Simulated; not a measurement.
## ScCd: phonon calculation (part 1 of 2)

ScCd (Pm-3m, 2 atoms in the cell), computed with DFT, PBEsol, all-electron LAPW, scalar-relativistic; harmonic phonons by finite displacements, no spin polarisation.

The structure derives from a Materials Project entry. It belongs to a series of runs on one base structure; here: volume scaled by 1.015.

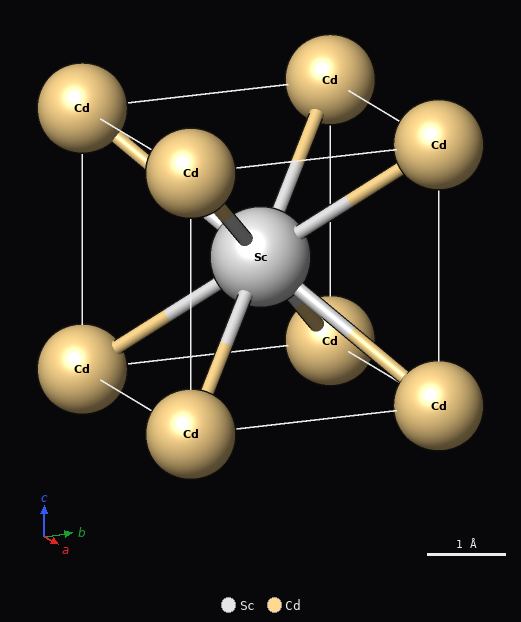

*The structure as given in the input (ball-and-stick view of the cell of the calculation, seen slightly off an axis). An atom can appear more than once, as a periodic image.*

Near neighbours in the periodic cell (some may lie outside the picture): Sc has 8 Cd at 3.03 Å; Cd has 8 Sc at 3.03 Å.

Input:
```yaml
crystal:
  lattice:
    - [3.50265357808, 0.0, 0.0]
    - [0.0, 3.50265357808, 0.0]
    - [0.0, 0.0, 3.50265357808]
  atoms:
    - { symbol: Sc, position: [0.5, 0.5, 0.5] }
    - { symbol: Cd, position: [0.0, 0.0, 0.0] }
kpoints:
  mp_grid: { grid: [10, 10, 10] }
scf:
  occupations: { method: fermi_dirac, width: 0.08 }
hamiltonian:
  xc: pbesol
  pseudopotentials: { kind: all_electron, lapw: { basis_error: 0.0005 } }
phonons:
  qmesh: [2, 2, 2]
  qpath:
    path:
      - [0.0, 0.0, 0.0]
      - [0.0, 0.5, 0.0]
      - [0.5, 0.5, 0.0]
      - [0.0, 0.0, 0.0]
      - [0.5, 0.5, 0.5]
      - [0.0, 0.5, 0.0]
      - [0.5, 0.5, 0.5]
      - [0.5, 0.5, 0.0]
    npoints: 6
  temperatures: { t_min: 0, t_max: 1000, t_step: 100 }
```

Hardware: 1 thread of Intel Xeon (Sapphire Rapids), 64 GiB of memory available, shared host.

Run as:
```bash
dft run input.yaml --threads 1 --pin off --max-ram 3072MiB --backend cpu --events-out ev --progress --plain --runs-dir out
```

The program's output:
```
LAPW: plane waves up to 7.808 Å⁻¹, error target 5.0e-4 eV per atom; small_component_spin mean_spin; Sc in spheres of 1.430 Å, 11 of its electrons in bands, Dirac shells []; Cd in spheres of 1.512 Å, 20 of its electrons in bands, Dirac shells [] (how accurate: hamiltonian.pseudopotentials.lapw.basis_error, Limitations)
Engine: dft, x86_64-unknown-linux-gnu
Pseudopotentials: kind: all_electron
Pseudopotential: Sc, LAPW, valence charge 11, lapw/all_electron/scalar/gaussian/Sc, Koelling and Harmon's equation, gaussian nucleus
Pseudopotential: Cd, LAPW, valence charge 20, lapw/all_electron/scalar/gaussian/Cd, Koelling and Harmon's equation, gaussian nucleus
Functional definition: PBEsol
  exchange = pbesol_x
  correlation = pbesol_c
Crystal: 4 atoms, lattice volume = 85.945 Å³
Basis set: ecut = 232.2601924052948 eV, 697 PW (Γ), FFT grids on a1, a2, a2+a3, exchange–correlation at level 2
Bands: 40, of which v1, the nominal top of the filled ones, is band 31 counted from 1 (30 counted from 0)
Symmetry: 32 space group operations
k-points: 72 of 500
Non-local potential: Sc, projectors of the file, none
Non-local potential: Cd, projectors of the file, none
Initial density: superposition of atomic densities (chi_scale 0.1, normalization cell, long waves kept (reshape's long-wave potential 0.00 eV rms))
Initial wavefunctions: plane waves of lowest kinetic energy (no species holds an atomic orbital)
Functional: x = pbesol(κ = 0.804, μ = 0.12345679012345678), c = pbesol(β = 0.046)
iter 1 solved again at ethr=2.91e-4 eV; its pass at ethr=1.00e-1 eV (dr2=1.81e-1 eV) is discarded
SCF iter   1: F=—  HF=-345874.351386 eV  |F-HF|=—  |Δ(HF+E_count)|=         —  Δρ=1.56e-2  dr2=1.81e-1  ethr=2.91e-4  ⟨swp⟩=2.7  Hψ=19214  notcnv=0
preconditioner: auto → Kerker (q_TF=auto, 2.584 Å⁻¹)  [metal: Δε(μ)=0.019 eV  Ē_g=7.709 eV  σ=0.080 eV  W_gap=0.06  n_scr=30 (ndim 8)  ℏωp=21.9 eV  f_vac=0.000  D(μ)=4.36/eV (n_scr^D=38)]
SCF iter   2: F=—  HF=-345873.840901 eV  |F-HF|=—  |Δ(HF+E_count)|=   5.10e-1  Δρ=7.45e-3  dr2=6.25e-2  ethr=2.91e-4  ⟨swp⟩=3.0  Hψ=9558  notcnv=0
SCF iter   3: F=—  HF=-345873.749002 eV  |F-HF|=—  |Δ(HF+E_count)|=   9.19e-2  Δρ=5.55e-3  dr2=2.65e-2  ethr=1.01e-4  ⟨swp⟩=2.1  Hψ=8605  notcnv=0
SCF iter   4: F=—  HF=-345873.744640 eV  |F-HF|=—  |Δ(HF+E_count)|=   4.36e-3  Δρ=3.20e-3  dr2=1.12e-2  ethr=4.28e-5  ⟨swp⟩=2.0  Hψ=8540  notcnv=0
SCF iter   5: F=—  HF=-345873.743474 eV  |F-HF|=—  |Δ(HF+E_count)|=   1.17e-3  Δρ=1.36e-3  dr2=2.14e-3  ethr=1.81e-5  ⟨swp⟩=2.0  Hψ=8540  notcnv=0
iter 6 solved again at ethr=1.30e-7 eV; its pass at ethr=3.46e-6 eV (dr2=8.04e-5 eV) is discarded
SCF iter   6: F=—  HF=-345873.743836 eV  |F-HF|=—  |Δ(HF+E_count)|=   3.62e-4  Δρ=2.96e-4  dr2=8.03e-5  ethr=1.30e-7  ⟨swp⟩=2.0  Hψ=14344  notcnv=0
SCF iter   7: F=—  HF=-345873.743833 eV  |F-HF|=—  |Δ(HF+E_count)|=   2.62e-6  Δρ=8.67e-5  dr2=7.15e-6  ethr=1.30e-7  ⟨swp⟩=2.0  Hψ=8540  notcnv=0
SCF iter   8: F=—  HF=-345873.743833 eV  |F-HF|=—  |Δ(HF+E_count)|=   1.99e-7  Δρ=1.82e-5  dr2=3.01e-7  ethr=1.15e-8  ⟨swp⟩=2.0  Hψ=8540  notcnv=0
SCF iter   9: F=—  HF=-345873.743833 eV  |F-HF|=—  |Δ(HF+E_count)|=   1.52e-7  Δρ=3.65e-6  dr2=2.35e-8  ethr=4.86e-10  ⟨swp⟩=2.6  Hψ=8611  notcnv=0
SCF iter  10: F=—  HF=-345873.743833 eV  |F-HF|=—  |Δ(HF+E_count)|=   8.15e-9  Δρ=1.16e-6  dr2=3.11e-9  ethr=3.78e-11  ⟨swp⟩=2.0  Hψ=8540  notcnv=0
SCF iter  11: F=-345873.743833 eV  HF=-345873.743833 eV  |F-HF|=1.75e-10  |Δ(HF+E_count)|=  9.90e-10  Δρ=2.46e-7  dr2=9.29e-11  ethr=5.01e-12  ⟨swp⟩=2.0  Hψ=8543  notcnv=0
SCF 1 converged in 11 iterations: F = -345873.743833 eV  dr2 = 9.29e-11
phonons: the bands overlap, so this run is a metal and interpolates without the dipole-dipole term. If the crystal is really an insulator or semiconductor, its LO-TO splitting is missing
Symmetry: 2 space group operations
k-points: 156 of 500 (time reversal used)
Initial density: handed on by an earlier stage of this run
Initial wavefunctions: plane waves of lowest kinetic energy (no species holds an atomic orbital; no wavefunctions were taken with the density)
iter 1 solved again at ethr=5.05e-7 eV; its pass at ethr=1.00e-1 eV (dr2=3.13e-4 eV) is discarded
SCF iter   1: F=—  HF=-345873.743754 eV  |F-HF|=—  |Δ(HF+E_count)|=         —  Δρ=3.02e-4  dr2=3.09e-4  ethr=5.05e-7  ⟨swp⟩=4.3  Hψ=52305  notcnv=0
preconditioner: auto → Kerker (q_TF=auto, 2.584 Å⁻¹)  [metal: Δε(μ)=0.023 eV  Ē_g=8.410 eV  σ=0.080 eV  W_gap=0.07  n_scr=30 (ndim 8)  ℏωp=21.9 eV  f_vac=0.000  D(μ)=4.21/eV (n_scr^D=38)]
SCF iter   2: F=—  HF=-345873.743696 eV  |F-HF|=—  |Δ(HF+E_count)|=   5.85e-5  Δρ=1.95e-4  dr2=1.34e-4  ethr=4.99e-7  ⟨swp⟩=2.0  Hψ=18498  notcnv=0
SCF iter   3: F=—  HF=-345873.743663 eV  |F-HF|=—  |Δ(HF+E_count)|=   3.27e-5  Δρ=7.91e-5  dr2=2.26e-5  ethr=2.16e-7  ⟨swp⟩=2.0  Hψ=18501  notcnv=0
iter 4 solved again at ethr=1.78e-10 eV; its pass at ethr=3.65e-8 eV (dr2=1.10e-7 eV) is discarded
SCF iter   4: F=—  HF=-345873.743658 eV  |F-HF|=—  |Δ(HF+E_count)|=   4.99e-6  Δρ=1.13e-5  dr2=1.10e-7  ethr=1.78e-10  ⟨swp⟩=2.9  Hψ=31699  notcnv=0
SCF iter   5: F=—  HF=-345873.743658 eV  |F-HF|=—  |Δ(HF+E_count)|=   2.48e-7  Δρ=3.73e-6  dr2=1.75e-8  ethr=1.77e-10  ⟨swp⟩=2.4  Hψ=18578  notcnv=0
SCF iter   6: F=—  HF=-345873.743658 eV  |F-HF|=—  |Δ(HF+E_count)|=   4.54e-9  Δρ=2.33e-6  dr2=7.41e-9  ethr=2.82e-11  ⟨swp⟩=2.8  Hψ=18764  notcnv=0
SCF iter   7: F=—  HF=-345873.743658 eV  |F-HF|=—  |Δ(HF+E_count)|=   3.26e-9  Δρ=1.17e-6  dr2=1.92e-9  ethr=1.19e-11  ⟨swp⟩=2.0  Hψ=18498  notcnv=0
SCF iter   8: F=-345873.743658 eV  HF=-345873.743658 eV  |F-HF|=9.90e-10  |Δ(HF+E_count)|=  1.75e-10  Δρ=3.72e-7  dr2=1.93e-10  ethr=3.10e-12  ⟨swp⟩=2.0  Hψ=18498  notcnv=0
SCF 2 converged in 8 iterations: F = -345873.743658 eV  dr2 = 1.93e-10
iter 1 solved again at ethr=4.02e-7 eV; its pass at ethr=1.00e-1 eV (dr2=2.49e-4 eV) is discarded
SCF iter   1: F=—  HF=-345873.743691 eV  |F-HF|=—  |Δ(HF+E_count)|=         —  Δρ=2.64e-4  dr2=2.45e-4  ethr=4.02e-7  ⟨swp⟩=4.3  Hψ=52688  notcnv=0
preconditioner: auto → Kerker (q_TF=auto, 2.584 Å⁻¹)  [metal: Δε(μ)=0.024 eV  Ē_g=8.410 eV  σ=0.080 eV  W_gap=0.07  n_scr=30 (ndim 8)  ℏωp=21.9 eV  f_vac=0.000  D(μ)=4.21/eV (n_scr^D=38)]
SCF iter   2: F=—  HF=-345873.743647 eV  |F-HF|=—  |Δ(HF+E_count)|=   4.35e-5  Δρ=1.68e-4  dr2=1.06e-4  ethr=3.96e-7  ⟨swp⟩=2.0  Hψ=18498  notcnv=0
SCF iter   3: F=—  HF=-345873.743623 eV  |F-HF|=—  |Δ(HF+E_count)|=   2.40e-5  Δρ=6.92e-5  dr2=1.91e-5  ethr=1.71e-7  ⟨swp⟩=2.0  Hψ=18503  notcnv=0
SCF iter   4: F=—  HF=-345873.743624 eV  |F-HF|=—  |Δ(HF+E_count)|=   3.26e-7  Δρ=7.61e-5  dr2=2.36e-5  ethr=3.09e-8  ⟨swp⟩=2.6  Hψ=18621  notcnv=0
iter 5 solved again at ethr=1.93e-9 eV; its pass at ethr=3.09e-8 eV (dr2=1.20e-6 eV) is discarded
SCF iter   5: F=—  HF=-345873.743620 eV  |F-HF|=—  |Δ(HF+E_count)|=   3.99e-6  Δρ=1.89e-5  dr2=1.20e-6  ethr=1.93e-9  ⟨swp⟩=2.0  Hψ=31068  notcnv=0
SCF iter   6: F=—  HF=-345873.743619 eV  |F-HF|=—  |Δ(HF+E_count)|=   2.92e-7  Δρ=4.15e-6  dr2=2.69e-8  ethr=1.93e-9  ⟨swp⟩=2.0  Hψ=18498  notcnv=0
SCF iter   7: F=—  HF=-345873.743619 eV  |F-HF|=—  |Δ(HF+E_count)|=   2.74e-9  Δρ=1.95e-6  dr2=5.36e-9  ethr=4.33e-11  ⟨swp⟩=2.1  Hψ=18520  notcnv=0
SCF iter   8: F=-345873.743619 eV  HF=-345873.743619 eV  |F-HF|=5.24e-10  |Δ(HF+E_count)|=   3.20e-9  Δρ=5.71e-7  dr2=4.24e-10  ethr=8.64e-12  ⟨swp⟩=2.4  Hψ=18595  notcnv=0
SCF 3 converged in 8 iterations: F = -345873.743619 eV  dr2 = 4.24e-10
Basis set: ecut = 232.2601924052948 eV, 677 PW (Γ), exchange–correlation at level 2
k-points: 63 of 500
iter 1 solved again at ethr=2.91e-4 eV; its pass at ethr=1.00e-1 eV (dr2=1.81e-1 eV) is discarded
SCF iter   1: F=—  HF=-345874.351385 eV  |F-HF|=—  |Δ(HF+E_count)|=         —  Δρ=1.56e-2  dr2=1.81e-1  ethr=2.91e-4  ⟨swp⟩=2.7  Hψ=16910  notcnv=0
preconditioner: auto → Kerker (q_TF=auto, 2.584 Å⁻¹)  [metal: Δε(μ)=0.019 eV  Ē_g=7.710 eV  σ=0.080 eV  W_gap=0.06  n_scr=28 (ndim 8)  ℏωp=21.9 eV  f_vac=0.000  D(μ)=4.36/eV (n_scr^D=38)]
SCF iter   2: F=—  HF=-345873.840862 eV  |F-HF|=—  |Δ(HF+E_count)|=   5.11e-1  Δρ=7.45e-3  dr2=6.25e-2  ethr=2.91e-4  ⟨swp⟩=3.0  Hψ=8367  notcnv=0
SCF iter   3: F=—  HF=-345873.749003 eV  |F-HF|=—  |Δ(HF+E_count)|=   9.19e-2  Δρ=5.55e-3  dr2=2.65e-2  ethr=1.01e-4  ⟨swp⟩=2.0  Hψ=7518  notcnv=0
SCF iter   4: F=—  HF=-345873.744641 eV  |F-HF|=—  |Δ(HF+E_count)|=   4.36e-3  Δρ=3.20e-3  dr2=1.12e-2  ethr=4.28e-5  ⟨swp⟩=2.0  Hψ=7471  notcnv=0
SCF iter   5: F=—  HF=-345873.743474 eV  |F-HF|=—  |Δ(HF+E_count)|=   1.17e-3  Δρ=1.36e-3  dr2=2.15e-3  ethr=1.81e-5  ⟨swp⟩=2.0  Hψ=7471  notcnv=0
iter 6 solved again at ethr=1.30e-7 eV; its pass at ethr=3.46e-6 eV (dr2=8.04e-5 eV) is discarded
SCF iter   6: F=—  HF=-345873.743836 eV  |F-HF|=—  |Δ(HF+E_count)|=   3.62e-4  Δρ=2.96e-4  dr2=8.03e-5  ethr=1.30e-7  ⟨swp⟩=2.0  Hψ=12548  notcnv=0
SCF iter   7: F=—  HF=-345873.743833 eV  |F-HF|=—  |Δ(HF+E_count)|=   2.67e-6  Δρ=8.66e-5  dr2=7.13e-6  ethr=1.29e-7  ⟨swp⟩=2.0  Hψ=7471  notcnv=0
SCF iter   8: F=—  HF=-345873.743833 eV  |F-HF|=—  |Δ(HF+E_count)|=   4.14e-7  Δρ=1.82e-5  dr2=3.01e-7  ethr=1.15e-8  ⟨swp⟩=2.0  Hψ=7471  notcnv=0
SCF iter   9: F=—  HF=-345873.743833 eV  |F-HF|=—  |Δ(HF+E_count)|=   1.51e-7  Δρ=3.64e-6  dr2=2.34e-8  ethr=4.85e-10  ⟨swp⟩=2.6  Hψ=7532  notcnv=0
SCF iter  10: F=—  HF=-345873.743833 eV  |F-HF|=—  |Δ(HF+E_count)|=   7.63e-9  Δρ=1.16e-6  dr2=3.10e-9  ethr=3.77e-11  ⟨swp⟩=2.0  Hψ=7471  notcnv=0
SCF iter  11: F=-345873.743833 eV  HF=-345873.743833 eV  |F-HF|=5.82e-11  |Δ(HF+E_count)|=  6.98e-10  Δρ=2.46e-7  dr2=9.26e-11  ethr=5.00e-12  ⟨swp⟩=2.0  Hψ=7473  notcnv=0
SCF 4 converged in 11 iterations: F = -345873.743833 eV  dr2 = 9.26e-11
k-points: 141 of 500 (time reversal used)
iter 1 solved again at ethr=3.74e-6 eV; its pass at ethr=1.00e-1 eV (dr2=2.32e-3 eV) is discarded
SCF iter   1: F=—  HF=-345873.743868 eV  |F-HF|=—  |Δ(HF+E_count)|=         —  Δρ=5.65e-4  dr2=2.32e-3  ethr=3.74e-6  ⟨swp⟩=3.9  Hψ=43822  notcnv=0
preconditioner: auto → Kerker (q_TF=auto, 2.584 Å⁻¹)  [metal: Δε(μ)=0.023 eV  Ē_g=8.411 eV  σ=0.080 eV  W_gap=0.07  n_scr=28 (ndim 8)  ℏωp=21.9 eV  f_vac=0.000  D(μ)=4.21/eV (n_scr^D=38)]
SCF iter   2: F=—  HF=-345873.743826 eV  |F-HF|=—  |Δ(HF+E_count)|=   4.18e-5  Δρ=4.35e-4  dr2=7.65e-4  ethr=3.73e-6  ⟨swp⟩=2.0  Hψ=16709  notcnv=0
SCF iter   3: F=—  HF=-345873.743689 eV  |F-HF|=—  |Δ(HF+E_count)|=   1.37e-4  Δρ=1.78e-4  dr2=1.06e-4  ethr=1.23e-6  ⟨swp⟩=2.0  Hψ=16708  notcnv=0
SCF iter   4: F=—  HF=-345873.743656 eV  |F-HF|=—  |Δ(HF+E_count)|=   3.34e-5  Δρ=6.09e-5  dr2=1.15e-5  ethr=1.72e-7  ⟨swp⟩=2.0  Hψ=16708  notcnv=0
SCF iter   5: F=—  HF=-345873.743654 eV  |F-HF|=—  |Δ(HF+E_count)|=   1.56e-6  Δρ=2.92e-5  dr2=4.46e-6  ethr=1.85e-8  ⟨swp⟩=2.1  Hψ=16726  notcnv=0
iter 6 solved again at ethr=5.96e-10 eV; its pass at ethr=7.20e-9 eV (dr2=3.69e-7 eV) is discarded
SCF iter   6: F=—  HF=-345873.743653 eV  |F-HF|=—  |Δ(HF+E_count)|=   6.57e-7  Δρ=9.65e-6  dr2=3.69e-7  ethr=5.96e-10  ⟨swp⟩=2.0  Hψ=28058  notcnv=0
SCF iter   7: F=—  HF=-345873.743653 eV  |F-HF|=—  |Δ(HF+E_count)|=   4.68e-8  Δρ=4.19e-6  dr2=3.55e-8  ethr=5.95e-10  ⟨swp⟩=2.0  Hψ=16708  notcnv=0
SCF iter   8: F=—  HF=-345873.743653 eV  |F-HF|=—  |Δ(HF+E_count)|=   1.98e-9  Δρ=2.06e-6  dr2=1.08e-8  ethr=5.72e-11  ⟨swp⟩=2.0  Hψ=16708  notcnv=0
SCF iter   9: F=—  HF=-345873.743653 eV  |F-HF|=—  |Δ(HF+E_count)|=   6.17e-9  Δρ=5.98e-7  dr2=1.24e-9  ethr=1.75e-11  ⟨swp⟩=2.0  Hψ=16709  notcnv=0
SCF iter  10: F=-345873.743653 eV  HF=-345873.743653 eV  |F-HF|=2.91e-10  |Δ(HF+E_count)|=  5.82e-11  Δρ=2.58e-7  dr2=6.40e-11  ethr=2.37e-12 (applied; sched 1.99e-12)  ⟨swp⟩=2.0  Hψ=16708  notcnv=0
SCF 5 converged in 10 iterations: F = -345873.743653 eV  dr2 = 6.40e-11
iter 1 solved again at ethr=3.95e-7 eV; its pass at ethr=1.00e-1 eV (dr2=2.45e-4 eV) is discarded
```

Time and hardware: the PBEsol phonon run behind this took 12 min of wall time on one thread of Intel Xeon Platinum 8488C (Sapphire Rapids). The machine was shared with other jobs. The program was a development build.
